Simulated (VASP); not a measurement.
# YCo2Ge2: structure and properties in VASP

Aim: relax YCo2Ge2 with PBEsol, compute its properties on that cell and hold them against experiment. The steps: magnetic order: ferromagnetic, magnetic order: antiferromagnetic within the cell, magnetic order: antiferromagnetic, q = (0, 0, 1/2), magnetic order: antiferromagnetic, q = (1/2, 1/2, 1/2), magnetic order: antiferromagnetic, q = (1/2, 0, 0), the orders side by side, first try, relaxing cell and atoms (PBEsol), second relaxation, density, ELF and potential (PBEsol), band structure (PBEsol), density of states (PBEsol) and independent-particle dielectric function (PBEsol). The start is a computed cell from the Materials Project.

Calculated with VASP 6.6.1; PBEsol, spin-polarised from a ferromagnetic start; plane waves and PAW (Y_sv, Co, Ge_d), in the first sound run; inputs show where later runs differ.

Experimental background.

“Thermodynamic and transport properties of single crystalline RCo2Ge2 (R = Y, La-Nd, Sm-Tm)” (2013, arxiv:1311.3321) reports for YCo2Ge2, ThCr2Si2-type tetragonal, by powder x-ray diffraction (ground flux-grown single crystals, 300 K): lattice constant a 3.97 ± 0.008 Å; lattice constant c 10.06 ± 0.02 Å.

### 1. Set-up

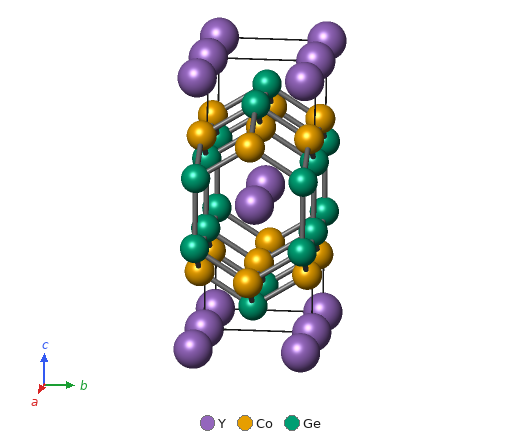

The cell as given, slightly off an axis (yttrium purple, cobalt orange, germanium teal). 2×1×1 cells are drawn. This picture shows the conventional cell, with its axes. Some periodic images of atoms are drawn too.

### 2. Magnetic order: ferromagnetic

The properties of a magnet depend on its order, so a few collinear patterns are compared first on the cell as listed, beginning with all moments parallel. PBEsol restores the gradient expansion of exchange and is tuned for the cells of solids.

Contents of INCAR:

```
SYSTEM = YCo2Ge2
PREC = Accurate
ENCUT = 410
EDIFF = 1E-06
NELM = 100
ISMEAR = 1
SIGMA = 0.2
LREAL = .FALSE.
ALGO = Normal
GGA = PS
NBANDS = 40
ISPIN = 2
MAGMOM = 0 2 2 0 0
LASPH = .TRUE.
LMAXMIX = 4
LORBIT = 11
LWAVE = .FALSE.
LCHARG = .FALSE.
KPAR = 8
ISIF = 2
```

Contents of POSCAR:

```
YCo2Ge2
1.0
    0.0000000000     -3.9307702158      0.0000000000
   -3.9307702158      0.0000000000      0.0000000000
    1.9653851079     -1.9653851079     -5.0255028353
Y Co Ge
1 2 2
Direct
    0.0000000000      0.0000000000      0.0000000000
    0.7500000000      0.7500000000      0.5000000000
    0.2500000000      0.2500000000      0.5000000000
    0.6288805400      0.3711194600      0.7422389200
    0.3711194600      0.6288805400      0.2577610800
```

Contents of KPOINTS:

```
Automatic mesh
0
Gamma
6 6 6
0 0 0
```

PAW data sets: Y_sv, Co and Ge_d (PBE family, release 64).

Started as:

```sh
mpirun -np 8 vasp_std
```

The program printed:

```text
[banner, memory and clock lines left out]
running    8 mpi-ranks, on    1 nodes
 distrk:  each k-point on    1 cores,    8 groups
 distr:  one band on    1 cores,    1 groups

 POSCAR found type information on POSCAR Y CoGe
 POSCAR found :  3 types and       5 ions
|                                                                             |
|           W    W    AA    RRRRR   N    N  II  N    N   GGGG   !!!           |
|           W    W   A  A   R    R  NN   N  II  NN   N  G    G  !!!           |
|           W    W  A    A  R    R  N N  N  II  N N  N  G       !!!           |
|           W WW W  AAAAAA  RRRRR   N  N N  II  N  N N  G  GGG   !            |
|           WW  WW  A    A  R   R   N   NN  II  N   NN  G    G                |
|           W    W  A    A  R    R  N    N  II  N    N   GGGG   !!!           |
|                                                                             |
|     For optimal performance we recommend to set                             |
|       NCORE = 2 up to number-of-cores-per-socket                            |
|     NCORE specifies how many cores store one orbital (NPAR=cpu/NCORE).      |
|     This setting can greatly improve the performance of VASP for DFT.       |
|     The default, NCORE=1 might be grossly inefficient on modern             |
|     multi-core architectures or massively parallel machines. Do your        |
|     Unfortunately you need to use the default for GW and RPA                |
|     calculations (for HF NCORE is supported but not extensively tested      |
|     yet).                                                                   |
|                                                                             |

|                                                                             |
|               ----> ADVICE to this user running VASP <----                  |
|                                                                             |
|     You enforced a specific xc type in the INCAR file but a different       |
|     [... a line on the potential file left out ...]
|     I HOPE YOU KNOW WHAT YOU ARE DOING!                                     |
|                                                                             |

 LDA part: xc-table for (Slater+PW92), standard interpolation
 POSCAR, INCAR and KPOINTS ok, starting setup
 FFT: planning ... GRIDC
 FFT: planning ... GRID_SOFT
 FFT: planning ... GRID
 WAVECAR not read
 entering main loop
       N       E                     dE             d eps       ncg     rms          rms(c)
DAV:   1     0.479314040928E+03    0.47931E+03   -0.22021E+04  5928   0.285E+03
DAV:   2     0.426652085175E+02   -0.43665E+03   -0.41371E+03  4800   0.691E+02
DAV:   3    -0.342918641701E+02   -0.76957E+02   -0.75275E+02  5352   0.181E+02
DAV:   4    -0.387341004554E+02   -0.44422E+01   -0.44158E+01  6552   0.488E+01
DAV:   5    -0.388603193863E+02   -0.12622E+00   -0.12618E+00  6336   0.788E+00    0.361E+01
DAV:   6    -0.473188270978E+02   -0.84585E+01   -0.58906E+01  6480   0.769E+01    0.316E+01
DAV:   7    -0.358646881725E+02    0.11454E+02   -0.48170E+01  5592   0.679E+01    0.186E+01
DAV:   8    -0.357280632247E+02    0.13662E+00   -0.33239E+00  6680   0.116E+01    0.105E+01
DAV:   9    -0.355669687450E+02    0.16109E+00   -0.54938E-01  6560   0.622E+00    0.498E+00
DAV:  10    -0.355885783946E+02   -0.21610E-01   -0.83192E-02  6440   0.246E+00    0.198E+00
DAV:  11    -0.355921327344E+02   -0.35543E-02   -0.22824E-02  6552   0.109E+00    0.612E-01
DAV:  12    -0.355927721390E+02   -0.63940E-03   -0.79198E-03  6352   0.601E-01    0.337E-01
DAV:  13    -0.355926790310E+02    0.93108E-04   -0.14707E-03  6472   0.287E-01    0.138E-01
DAV:  14    -0.355926870845E+02   -0.80535E-05   -0.19330E-04  6024   0.906E-02    0.557E-02
DAV:  15    -0.355926890559E+02   -0.19714E-05   -0.16178E-05  6296   0.271E-02    0.212E-02
DAV:  16    -0.355926892077E+02   -0.15177E-06   -0.20623E-06  4456   0.103E-02
   1 F= -.35592689E+02 E0= -.35596374E+02  d E =0.110532E-01  mag=     0.0005
```

Run time: 20 s. Hardware: 8 MPI ranks of AMD EPYC 9R45, shared host; peak memory 2.2 GiB; 2.1 min of CPU time.

Lines that name or quote the potential files are left out of all logs, and their timing lines are given in words.

Parts of OUTCAR (step 2):

```text
ion  position               nearest neighbor table
   1  0.000  0.000  0.000-   4 3.07   5 3.07   5 3.07   4 3.07   4 3.07   5 3.07   5 3.07   4 3.07
                             2 3.19   2 3.19   3 3.19   2 3.19   3 3.19   3 3.19   3 3.19   2 3.19
   2  0.750  0.750  0.500-   4 2.31   5 2.31   5 2.31   4 2.31   3 2.78   3 2.78   3 2.78   3 2.78
                             1 3.19   1 3.19   1 3.19   1 3.19
   3  0.250  0.250  0.500-   4 2.31   5 2.31   5 2.31   4 2.31   2 2.78   2 2.78   2 2.78   2 2.78
                             1 3.19   1 3.19   1 3.19   1 3.19
   4  0.629  0.371  0.742-   2 2.31   3 2.31   3 2.31   2 2.31   5 2.59   1 3.07   1 3.07   1 3.07
                             1 3.07
   5  0.371  0.629  0.258-   2 2.31   3 2.31   3 2.31   2 2.31   4 2.59   1 3.07   1 3.07   1 3.07
                             1 3.07

  LATTYP: Found a body centered tetragonal cell.
 ALAT       =     3.9307702158
 C/A-ratio  =     2.5570066727

 Subroutine GETGRP returns: Found 16 space group operations
 (whereof 16 operations were pure point group operations)

The static configuration has the point symmetry D_4h.

 Found     30 irreducible k-points:

   k-points           NKPTS =     30   k-points in BZ     NKDIM =     30   number of bands    NBANDS=     40

   dimension x,y,z NGX =    28 NGY =   28 NGZ =   40
   dimension x,y,z NGXF=    56 NGYF=   56 NGZF=   80

   ENCUT  =  410.0 eV  30.13 Ry    5.49 a.u.   6.49  6.49  9.48*2*pi/ulx,y,z

   NELECT =      57.0000    total number of electrons

 k-points in reciprocal lattice and weights: Automatic mesh
   0.00000000  0.00000000  0.00000000       0.005
   0.16666667  0.00000000 -0.00000000       0.037
   0.33333333  0.00000000 -0.00000000       0.037
   0.50000000  0.00000000  0.00000000       0.019
   0.16666667  0.16666667  0.00000000       0.019
   0.33333333  0.16666667 -0.00000000       0.074
   0.50000000  0.16666667  0.00000000       0.074
  -0.33333333  0.16666667  0.00000000       0.074
  -0.16666667  0.16666667  0.00000000       0.037
[...]
-0.16666667  0.16666667  0.33333333       0.019
   0.00000000  0.00000000  0.50000000       0.005

 average (electrostatic) potential at core
       1 -32.7155       2 -80.5403       3 -80.5403       4 -70.9633       5 -70.9633

 E-fermi :   7.5655

 spin component 1
 k-point     1 :       0.0000    0.0000    0.0000
  band No.  band energies     occupation
    ...
     26       6.7516      1.00000
     27       6.7516      1.00000
     28       6.8515      1.00000
     29       7.0719      1.00133
     30       7.3676      1.02401
     31       9.9607     -0.00000
     32       9.9607     -0.00000
     33      10.5415     -0.00000
     34      11.8106      0.00000
     35      12.0658      0.00000
    ...

 k-point     2 :       0.1667    0.0000   -0.0000
  band No.  band energies     occupation
    ...
     25       6.5118      1.00000
     26       6.5626      1.00000
     27       6.7071      1.00000
     28       6.7136      1.00000
     29       7.1706      1.00868
     30       7.7143      0.02562
     31       8.9682     -0.00000
     32       9.6274     -0.00000
     33      11.4350     -0.00000
     34      11.9600      0.00000
    ...

 k-point     3 :       0.3333    0.0000   -0.0000
  band No.  band energies     occupation
    ...
     24       6.1733      1.00000
     25       6.2165      1.00000
     26       6.3613      1.00000
     27       6.3974      1.00000
     28       6.6742      1.00000
     29       7.6825      0.08684
     30       7.8697     -0.02670
     31       9.0715     -0.00000
     32      10.3274     -0.00000
     33      10.5317     -0.00000
    ...

 k-point     4 :       0.5000    0.0000    0.0000
  band No.  band energies     occupation
    ...
     24       5.8773      1.00000
     25       6.0798      1.00000
     26       6.0843      1.00000
     27       6.3429      1.00000
     28       6.5807      1.00000
     29       7.7071      0.03741
     30       8.8688     -0.00000
     31       9.2354     -0.00000
     32      10.2941     -0.00000
     33      10.4944     -0.00000
    ...

 k-point     5 :       0.1667    0.1667    0.0000
  band No.  band energies     occupation
    ...
     25       6.4456      1.00000
     26       6.5270      1.00000
     27       6.6150      1.00000
     28       6.6172      1.00000
     29       7.0596      1.00101
     30       7.6816      0.08880
     31       8.0925     -0.00062
     32      10.7956     -0.00000
     33      11.2588     -0.00000
     34      11.3262     -0.00000
    ...

 k-point     6 :       0.3333    0.1667   -0.0000
  band No.  band energies     occupation
    ...
     25       6.2081      1.00000
     26       6.3646      1.00000
     27       6.4219      1.00000
     28       6.6464      1.00000
     29       7.1712      1.00876
     30       7.8775     -0.02491
     31       8.1869     -0.00005
     32      10.9236     -0.00000
     33      11.0646     -0.00000
     34      11.4928     -0.00000
    ...

  Total       -1.3091098     -1.3091098     -1.3240400      0.0000000      0.0000000     -0.0000000
  in kB      -27.0116939    -27.0116939    -27.3197582      0.0000000      0.0000000     -0.0000000
  external PRESSURE =     -27.1143820 kB  Pullay stress =       0.0000000 kB

  energy-cutoff  :      410.00
  volume of cell :       77.65
      direct lattice vectors                 reciprocal lattice vectors
     0.000000000 -3.930770216  0.000000000     0.000000000 -0.254403067  0.099492532
    -3.930770216  0.000000000  0.000000000    -0.254403067  0.000000000 -0.099492532
     1.965385108 -1.965385108 -5.025502835     0.000000000  0.000000000 -0.198985063

 POSITION                                       TOTAL-FORCE (eV/Angst)
 -----------------------------------------------------------------------------------
      0.00000      0.00000      0.00000        -0.000000      0.000000      0.000000
     -1.96539     -3.93077     -2.51275        -0.000000      0.000000      0.000000
      0.00000     -1.96539     -2.51275         0.000000     -0.000000      0.000000
     -0.00000     -3.93077     -3.73012         0.000000     -0.000000     -0.075750
     -1.96539     -1.96539     -1.29538        -0.000000      0.000000      0.075750
 -----------------------------------------------------------------------------------
    total drift:                               -0.000000     -0.000000      0.000000

  FREE ENERGIE OF THE ION-ELECTRON SYSTEM (eV)
  ---------------------------------------------------
  free  energy   TOTEN  =       -35.5926892077 eV

  energy  without entropy=      -35.6037424310  energy(sigma->0) =      -35.59637362

 total charge
# of ion       s       p       d       f       tot
--------------------------------------------------
    1        2.169   6.355   1.006   0.040   9.569
    2        0.429   0.516   7.451   0.000   8.396
    3        0.429   0.516   7.451   0.000   8.396
    4        1.119   1.360  10.100   0.000  12.579
    5        1.119   1.360  10.100   0.000  12.579
--------------------------------------------------
tot          5.265  10.106  36.108   0.040  51.519

 magnetization (x)
# of ion       s       p       d       f       tot
--------------------------------------------------
    1        0.000   0.000   0.000  -0.000   0.000
    2       -0.000  -0.000   0.000   0.000   0.000
    3       -0.000  -0.000   0.000   0.000   0.000
    4       -0.000  -0.000  -0.000   0.000  -0.000
    5       -0.000  -0.000  -0.000   0.000  -0.000
--------------------------------------------------
tot         -0.000  -0.000   0.001  -0.000   0.000

[... 6 further parts left out ...]
```

The k-mesh is coarse for a metal. The PAW data sets were made with PBE, which is usual practice but a small mismatch for other functionals. At this level the cell is under a tension of 2.7 GPa, so at these settings it is away from equilibrium.

Numbers from this step:

```yaml
scf_cycles: 16
electrons: 57
bands: 40
irreducible_k_points: 30
symmetry_operations: 16
free_energy_toten: -35.59 eV
energy_at_zero_smearing: -35.60 eV
fermi_energy: 7.566 eV
pressure: -2.711 GPa
moment_of_the_cell_from_the_last_line_of_the_log: 0 μB
metallic: yes
```

The spin moment in the PAW sphere vanishes on all atoms.

Force by atom:

```csv
atom,x (eV/Å),y (eV/Å),z (eV/Å),size
Y1,0.0000,0.0000,0.0000,0.0000
Co2,0.0000,0.0000,0.0000,0.0000
Co3,0.0000,0.0000,0.0000,0.0000
Ge4,0.0000,0.0000,-0.0757,0.0757
Ge5,0.0000,0.0000,0.0757,0.0757
```

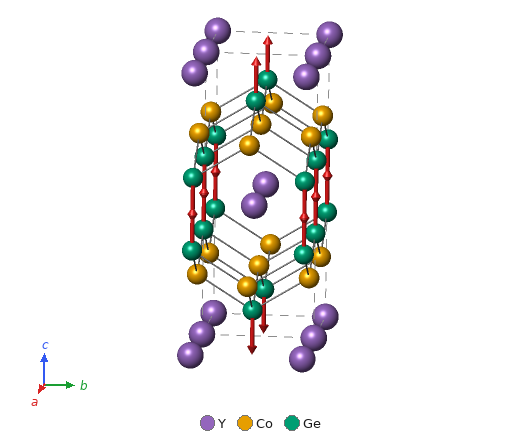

Force as arrows, the longest 0.0757 eV/Å. 2×1×1 conventional cells are drawn. Some periodic images of atoms are drawn too.

The moments fall under 0.1 μB, and the mesh shows no gap.

[end of part 1 of 6]

[Lines on the potential files, build, host, timing and source positions are cut from VASP's logs without a mark.]

[Logs are printed without paths, hosts, clocks, repeated set-up lines and the standing remarks that a program may print on its own settings, such as how far it seeks lower states.]

[Hosts, paths, dates, database ids (printed as entryN), source tags and the programs' standing remarks are cut or masked in the printed files.]

[A measured line is paired with the nearest computed mode of its activity, which favours agreement.]

[In band tables of VASP the shares of atoms and orbitals are scaled to a sum of 1 inside the atoms' spheres.]
